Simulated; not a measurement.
# Magnons of KFeF₃

KFeF₃, cubic, space group Pm3̄m (No. 221), a = 4.120 Å. Magnons computed with PBEsol with a Hubbard term (U − J = 4.5 eV on Fe, a chosen value on which the result depends), from exchange couplings between the atomic moments.

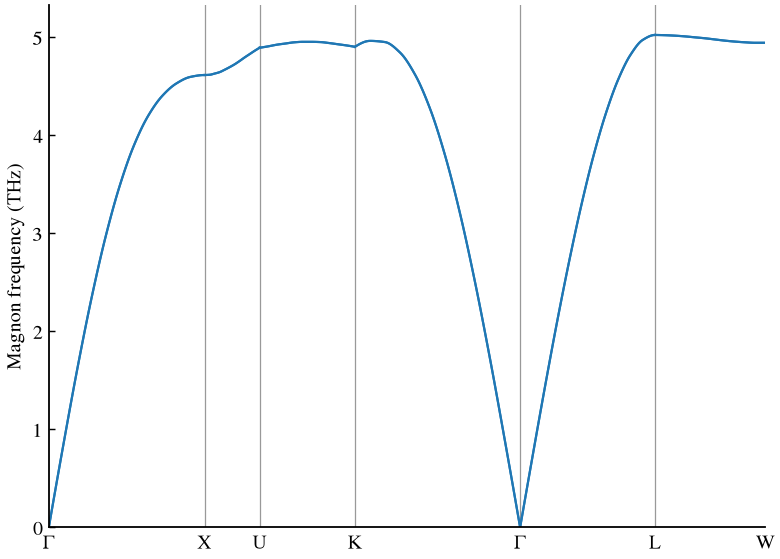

The order computed is antiferromagnetic, with moments of 3.43 μB on Fe. Of the magnetic orders that were compared for this material it has the lowest energy; the real crystal may still order differently. Two branches, one for each magnetic atom of the cell and coinciding, reach up to 5.02 THz, at L. From Γ towards X the energy starts out roughly in proportion to the wavevector, as it should in an antiferromagnet. The path runs in the Brillouin zone of the magnetic cell, which is smaller than that of the crystal. Spin–orbit coupling, which would open a small gap at Γ, is left out.

The run (SCF, exchange couplings and bands, from a saved state, PBEsol+U, spin-polarised, KFeF3, 10 atoms, k-mesh 4×8×8, cutoff 420 eV) took 36 min on 8 threads of Arm Neoverse V1, shared host. The earlier runs whose files it reads are not counted.
